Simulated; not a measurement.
# Si: a jump of O, part 2 of 3

Aim: the barrier when interstitial O hops to an equivalent place in Si, in a supercell of 54 host sites. The ends are relaxed and joined by a climbing-image nudged elastic band.

DFT PBE, scalar-relativistic, plane waves, PAW.

## (5) The log goes on: O interstitial, charge +0, atoms relaxed

The log, continued:

```text
  k-point 0: bands = ["-13.5171", "-5.7049", "-4.5137", "-4.4756", "-4.4535", "-4.4289", "-4.4151", "-4.3961", "-4.3808", "-4.1769", "-3.9522", "-3.9317", "-3.9155", "-3.9048", "-3.8644", "-3.4767", "-3.0769", "-2.6999", "-2.6303", "-2.6203", "-2.6003", "-2.6000", "-2.5625", "-2.5605", "-2.5513", "-2.5200", "-2.4766", "-2.3607", "-1.2445", "-0.9071", "-0.7719", "-0.7039", "-0.6903", "-0.6808", "-0.6459", "-0.6346", "-0.6312", "-0.5946", "-0.5169", "-0.4922", "0.3214", "0.4749", "0.5281", "0.8006", "0.8168", "0.8273", "0.8428", "0.8926", "0.9078", "0.9591", "1.0557", "1.0598", "1.0805", "1.1829", "1.2632", "1.4325", "1.5584", "1.7051", "1.7083", "1.7227", "1.7241", "1.7321", "1.8187", "1.8428", "1.8694", "2.1228", "2.4160", "2.6139", "2.6962", "3.6192", "3.6444", "3.6596", "3.6995", "3.7261", "3.7280", "3.7296", "3.7537", "3.7540", "3.7810", "3.8194", "3.8637", "3.9168", "3.9505", "3.9869", "3.9916", "3.9934", "4.0056", "4.0419", "4.0743", "4.1453", "4.5273", "4.6312", "4.6551", "5.0053", "5.0316", "5.0412", "5.0522", "5.0557", "5.0665", "5.0669", "5.0902", "5.1064", "5.1264", "5.1503", "5.1849", "5.2009", "5.2993", "5.7598", "5.8021", "6.1173", "6.1455", "6.4325", "6.8049", "6.8278", "6.8660", "6.8686", "6.8832", "6.9481", "7.6084", "7.6089", "7.6244", "7.6283", "7.6374", "7.6445", "7.6590", "7.6871", "7.6903", "7.6995", "7.7126", "7.7266", "7.7355", "7.7419", "7.7698", "7.7744", "7.8292", "7.8930", "7.9129", "7.9860", "8.0961", "8.1347", "8.1409", "8.2030", "8.4209", "8.6446", "8.6818", "8.7268", "8.9522", "9.3087", "9.5005", "9.5029", "9.5328", "9.5358", "9.5385", "9.5394", "9.5496", "9.5650", "9.5719", "9.5800", "9.6033", "9.6480", "9.7327", "10.0735", "10.2993", "10.3734", "11.7591", "11.7885"]
  k-point 1: bands = ["-13.5171", "-5.4279", "-5.3044", "-4.5399", "-4.5273", "-4.5063", "-4.4906", "-4.4763", "-4.1676", "-3.9059", "-3.7582", "-3.7322", "-3.6982", "-3.6789", "-3.5523", "-3.4132", "-3.0905", "-2.8035", "-2.7730", "-2.7622", "-2.7317", "-2.6903", "-2.6502", "-2.6166", "-2.5906", "-2.5453", "-2.4995", "-2.3731", "-1.1776", "-0.8450", "-0.7672", "-0.7567", "-0.7334", "-0.7022", "-0.6649", "-0.6188", "-0.5263", "-0.5216", "-0.4731", "-0.4458", "-0.3162", "-0.0245", "0.0097", "0.0718", "0.1391", "0.1556", "0.2792", "0.7776", "1.3070", "1.3941", "1.6546", "1.6656", "1.6898", "1.7216", "1.8396", "1.8762", "2.1153", "2.1276", "2.2221", "2.2570", "2.2977", "2.4186", "2.5032", "2.5103", "2.5755", "2.6335", "2.6755", "2.9251", "3.0530", "3.0651", "3.1098", "3.1275", "3.1868", "3.3188", "3.3571", "3.3763", "3.4220", "3.4774", "3.5218", "3.5308", "3.5463", "3.5691", "3.5900", "3.6496", "3.7486", "3.8970", "3.9300", "4.0187", "4.0898", "4.1004", "4.1036", "4.1873", "4.3196", "4.3392", "4.3701", "4.3903", "4.4473", "4.6387", "4.6959", "4.7375", "4.7681", "4.8179", "4.8385", "4.8495", "4.8873", "5.1159", "5.1674", "5.4080", "5.6110", "5.7186", "5.8130", "6.1264", "7.1276", "7.1398", "7.1510", "7.1963", "7.3172", "7.3456", "7.6024", "8.0162", "8.0323", "8.0433", "8.0566", "8.0727", "8.1589", "8.3548", "8.3671", "8.4735", "8.4762", "8.5171", "8.5243", "8.5327", "8.7050", "8.8014", "8.8122", "8.8294", "8.8642", "8.9243", "8.9902", "9.2152", "9.2269", "9.2694", "9.2791", "9.3726", "9.4013", "9.4361", "9.4515", "9.4719", "9.5198", "9.5367", "9.5825", "9.6032", "9.6375", "9.6406", "9.6936", "9.7444", "9.7809", "10.0009", "10.0239", "10.0469", "10.0582", "10.0812", "10.1407", "10.1627", "10.1713", "10.1824"]
  k-point 2: bands = ["-13.5171", "-5.4367", "-5.2851", "-4.5519", "-4.5314", "-4.5135", "-4.5012", "-4.4500", "-4.2351", "-3.8591", "-3.7631", "-3.7280", "-3.6943", "-3.6824", "-3.5635", "-3.3384", "-3.0563", "-2.8524", "-2.7804", "-2.7575", "-2.7359", "-2.6919", "-2.6425", "-2.6009", "-2.5973", "-2.5491", "-2.4961", "-2.4047", "-1.2524", "-0.9392", "-0.7628", "-0.7464", "-0.7292", "-0.6708", "-0.6497", "-0.5932", "-0.5228", "-0.4687", "-0.4670", "-0.4453", "-0.3647", "-0.0157", "0.0250", "0.1127", "0.1613", "0.1974", "0.2685", "0.9112", "1.1200", "1.2900", "1.6613", "1.6813", "1.7334", "1.8041", "1.8289", "1.8999", "2.1132", "2.1184", "2.1511", "2.1689", "2.2611", "2.4026", "2.5135", "2.5286", "2.5599", "2.6805", "2.7118", "2.9645", "3.0680", "3.0744", "3.1334", "3.1607", "3.2420", "3.3371", "3.3763", "3.3788", "3.4164", "3.4692", "3.4820", "3.5388", "3.5648", "3.5807", "3.6070", "3.6500", "3.7496", "3.8092", "3.9269", "4.0286", "4.0925", "4.0970", "4.1307", "4.2100", "4.2969", "4.3313", "4.3934", "4.4122", "4.4219", "4.5358", "4.5510", "4.7520", "4.7739", "4.7866", "4.8291", "4.8449", "4.8969", "4.9189", "5.3522", "5.4850", "5.6298", "5.6417", "5.7682", "6.3930", "7.1356", "7.1451", "7.1894", "7.2090", "7.2883", "7.3740", "7.5471", "8.0117", "8.0137", "8.0411", "8.0545", "8.0891", "8.1643", "8.3366", "8.3495", "8.4789", "8.4909", "8.4992", "8.5175", "8.5633", "8.7419", "8.7660", "8.7938", "8.8370", "8.8499", "8.8878", "8.9925", "9.2419", "9.2422", "9.2814", "9.3030", "9.3596", "9.4079", "9.4142", "9.4175", "9.4524", "9.5364", "9.5510", "9.5557", "9.6022", "9.6277", "9.6728", "9.7105", "9.7233", "9.8053", "10.0258", "10.0530", "10.0575", "10.0786", "10.0812", "10.1417", "10.1505", "10.1682", "10.1820"]
  k-point 7: bands = ["-13.5171", "-5.4282", "-5.3041", "-4.5395", "-4.5276", "-4.5061", "-4.4909", "-4.4764", "-4.1673", "-3.9062", "-3.7580", "-3.7321", "-3.6983", "-3.6791", "-3.5520", "-3.4135", "-3.0905", "-2.8033", "-2.7730", "-2.7622", "-2.7320", "-2.6903", "-2.6500", "-2.6173", "-2.5905", "-2.5445", "-2.4998", "-2.3729", "-1.1782", "-0.8453", "-0.7669", "-0.7570", "-0.7334", "-0.7023", "-0.6646", "-0.6189", "-0.5259", "-0.5215", "-0.4732", "-0.4456", "-0.3154", "-0.0247", "0.0100", "0.0719", "0.1391", "0.1553", "0.2791", "0.7767", "1.3067", "1.3948", "1.6545", "1.6655", "1.6901", "1.7206", "1.8397", "1.8766", "2.1155", "2.1277", "2.2222", "2.2562", "2.2969", "2.4190", "2.5034", "2.5104", "2.5754", "2.6337", "2.6752", "2.9259", "3.0531", "3.0650", "3.1101", "3.1274", "3.1867", "3.3190", "3.3568", "3.3764", "3.4220", "3.4776", "3.5217", "3.5308", "3.5465", "3.5689", "3.5893", "3.6494", "3.7489", "3.8973", "3.9300", "4.0180", "4.0898", "4.1016", "4.1041", "4.1880", "4.3207", "4.3388", "4.3701", "4.3904", "4.4465", "4.6388", "4.6954", "4.7376", "4.7687", "4.8179", "4.8385", "4.8497", "4.8867", "5.1157", "5.1684", "5.4084", "5.6110", "5.7165", "5.8128", "6.1261", "7.1274", "7.1397", "7.1514", "7.1961", "7.3173", "7.3455", "7.6025", "8.0164", "8.0324", "8.0434", "8.0566", "8.0725", "8.1587", "8.3545", "8.3673", "8.4734", "8.4764", "8.5172", "8.5245", "8.5324", "8.7045", "8.8013", "8.8123", "8.8295", "8.8643", "8.9241", "8.9904", "9.2147", "9.2267", "9.2693", "9.2789", "9.3731", "9.4018", "9.4360", "9.4519", "9.4718", "9.5195", "9.5365", "9.5825", "9.6035", "9.6371", "9.6405", "9.6936", "9.7440", "9.7810", "10.0001", "10.0239", "10.0466", "10.0582", "10.0806", "10.1400", "10.1628", "10.1720", "10.1827"]
--- Relaxed structure (9 steps of the walk, 9 accepted, 0 SCFs on fresh bases) ---
  F+E_penalty+E_count = -34897.85819127 eV   max|allowed force component| = 1.217e-2 eV/Å
  atoms:
    - { symbol: Si, position: [0.24904771576415152, 0.9160426042211849, 0.25064275030640637] }
    - { symbol: Si, position: [0.25101012388491273, 0.5817310333944392, 0.2504572051190904] }
    - { symbol: Si, position: [0.2514935572532, 0.2484385949392519, 0.25007143528799713] }
    - { symbol: Si, position: [0.24901552174496183, 0.9160182654323827, 0.5843471235012627] }
    - { symbol: Si, position: [0.25000356729950685, 0.5831697780335287, 0.5834667577888937] }
    - { symbol: Si, position: [0.24940224762823052, 0.24941723181502495, 0.585043861264146] }
    - { symbol: Si, position: [0.2552458981892298, 0.9145634181885349, 0.915150431355267] }
    - { symbol: Si, position: [0.2510236148761318, 0.5817628463581213, 0.916835030860065] }
    - { symbol: Si, position: [0.24942659924241595, 0.2494346114463012, 0.9161637841303817] }
    - { symbol: Si, position: [0.5741033672480742, 0.9144930885880138, 0.2557478853289954] }
    - { symbol: Si, position: [0.5828530409067416, 0.5827576993002535, 0.2499342243883591] }
    - { symbol: Si, position: [0.5817013468057632, 0.2509577111474334, 0.25118113440012574] }
    - { symbol: Si, position: [0.5885449843005178, 0.9167161814444776, 0.5794349464046983] }
    - { symbol: Si, position: [0.5828429276190384, 0.5827549127907747, 0.5845665035881912] }
    - { symbol: Si, position: [0.5831769919160594, 0.2499304073868457, 0.583497262487237] }
    - { symbol: Si, position: [0.5886322009969451, 0.9167433275538012, 0.9153666346096463] }
    - { symbol: Si, position: [0.5865690592398456, 0.5845416343758518, 0.9144751519021292] }
    - { symbol: Si, position: [0.5816787481523629, 0.2509935587030403, 0.9162146855131965] }
    - { symbol: Si, position: [0.9257363746047579, 0.9283306460906396, 0.20704738393848865] }
    - { symbol: Si, position: [0.9167925309287404, 0.5703722254862751, 0.2564574020081493] }
    - { symbol: Si, position: [0.9166497881166088, 0.25023044606935885, 0.25150918058886396] }
    - { symbol: Si, position: [0.9170299422381658, 0.9168155273635796, 0.5831118724572122] }
    - { symbol: Si, position: [0.9172509572775032, 0.5879851231194846, 0.5796126577151277] }
    - { symbol: Si, position: [0.9166249348357306, 0.2502257285974253, 0.5816351870522415] }
    - { symbol: Si, position: [0.9257840837058489, 0.9285448953013997, 0.9390803660025944] }
    - { symbol: Si, position: [0.9172871214071218, 0.5880300179945989, 0.915232555161338] }
    - { symbol: Si, position: [0.9152476189454328, 0.2502417163176346, 0.917293757458912] }
    - { symbol: Si, position: [0.16693882058209486, 0.16638529477718683, 0.16631881467994714] }
    - { symbol: Si, position: [0.1716370319177851, 0.8299173119064778, 0.1671059599619172] }
    - { symbol: Si, position: [0.16709282761336555, 0.49894182643697316, 0.1670024980846936] }
    - { symbol: Si, position: [0.16691941639692906, 0.16637519218081298, 0.5003993851279639] }
    - { symbol: Si, position: [0.16683543593642503, 0.8333746203094701, 0.4999046644542524] }
    - { symbol: Si, position: [0.16725092447621115, 0.4993971384544969, 0.4999833946506609] }
    - { symbol: Si, position: [0.16573849483735004, 0.16554106666892476, 0.8344062070495507] }
    - { symbol: Si, position: [0.17160312226187557, 0.8299285136651554, 0.8314052859976889] }
    - { symbol: Si, position: [0.1672727039281912, 0.4993894985561287, 0.8334745719953338] }
    - { symbol: Si, position: [0.5020804849036836, 0.16510516725943408, 0.16643191022943024] }
    - { symbol: Si, position: [0.49762242038049964, 0.8328204349443047, 0.16580252281887375] }
    - { symbol: Si, position: [0.5002072940526792, 0.5002397572646686, 0.16522456589999635] }
    - { symbol: Si, position: [0.4991910807675568, 0.16693666491525294, 0.5005509309935794] }
    - { symbol: Si, position: [0.497579963197893, 0.8328262907660745, 0.5038422525276698] }
    - { symbol: Si, position: [0.4999724488069819, 0.50002855480527, 0.5000391084116103] }
    - { symbol: Si, position: [0.4991918715235715, 0.16694499894367, 0.833421778216463] }
    - { symbol: Si, position: [0.5048939613343933, 0.8343520185040879, 0.8304421764806887] }
    - { symbol: Si, position: [0.5001789026864426, 0.500235924799759, 0.8344445919617381] }
    - { symbol: Si, position: [0.8294104795719661, 0.17429404701066448, 0.16929205685714005] }
    - { symbol: Si, position: [0.8179423195271733, 0.812928975855936, 0.18451008984409745] }
    - { symbol: Si, position: [0.8328204880066161, 0.49808430268171344, 0.16549720769156728] }
    - { symbol: Si, position: [0.8332051413003447, 0.16683983246089484, 0.49997405098690373] }
    - { symbol: Si, position: [0.8385429160330254, 0.8382324929221354, 0.48725900412862166] }
    - { symbol: Si, position: [0.8328178667761579, 0.498075566005424, 0.503675570389414] }
    - { symbol: Si, position: [0.8293516791307606, 0.17437457762199826, 0.8270032479642019] }
    - { symbol: Si, position: [0.8386843293015867, 0.8383373193043155, 0.8360728233277075] }
    - { symbol: Si, position: [0.8362843867304243, 0.5023023595954355, 0.8307707104882324] }
    - { symbol: O, position: [-0.03579442060998254, -0.00958283717632166, 0.02284018776104149] }
```

It took 44 s on 8 threads of AMD EPYC 9R45 (Zen 5), shared host; peak memory 7.6 GiB.

Relaxation path:

```csv
step,energy from step 1 (eV/cell),largest force component (eV/Å)
1,0.0000,0.6700
2,-0.2341,0.8758
3,-0.6628,0.6065
4,-0.8445,1.0169
5,-1.1038,0.2506
6,-1.1395,0.1656
7,-1.1465,0.0942
8,-1.1514,0.0123
9,-1.1514,0.0122
```

Step 1 is the start. Step 9 solves the same geometry again.

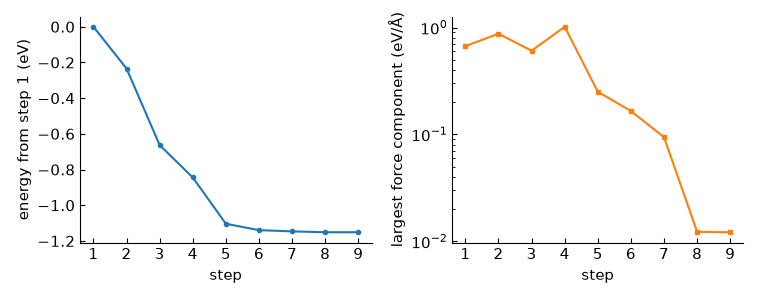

How energy and force went from step to step.

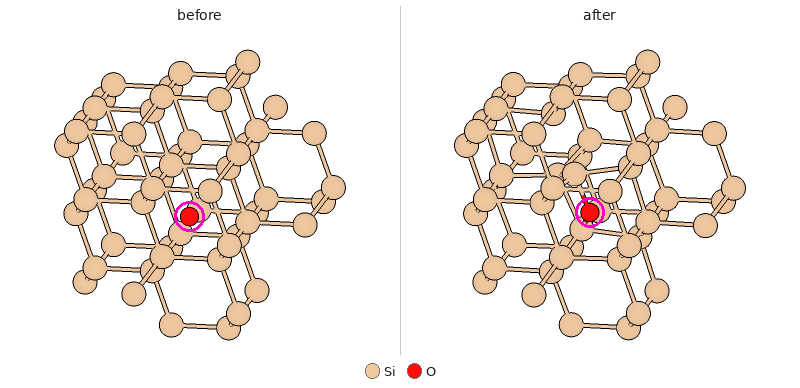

The structure before (left) and after (right), drawn at the same scale. Each atom of the cell is drawn once, at one copy chosen for all pictures, so bonds across the cell's faces may be missing.

The largest move, 0.42 Å, is shared by several atoms, Si25 among them.

The maps below use the cell's axes, with the origin moved to put the defect at the centre.

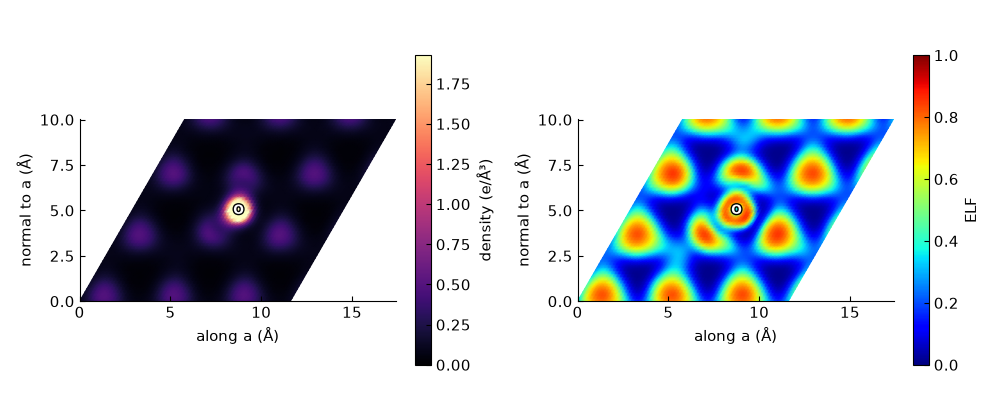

Density (left) and ELF (right) in a lattice plane of the grid's cell (edges 11.60 and 11.60 Å, at 0.499 of the third edge), which holds O. Only atoms in the plane are labelled; the density scale stops at 1.93 e/Å³. Both are smooth fields of the valence electrons: close to the nuclei they are not physical.

Maxima of ELF outside the ion cores: 0.96 on the Si–Si line, 1.1 Å from Si; 0.86 beside O, off the lines to its neighbours, 0.7 Å from O; 0.86 in the shell around O, 0.6 Å from O.

(Part 2 of 3 ends here.)
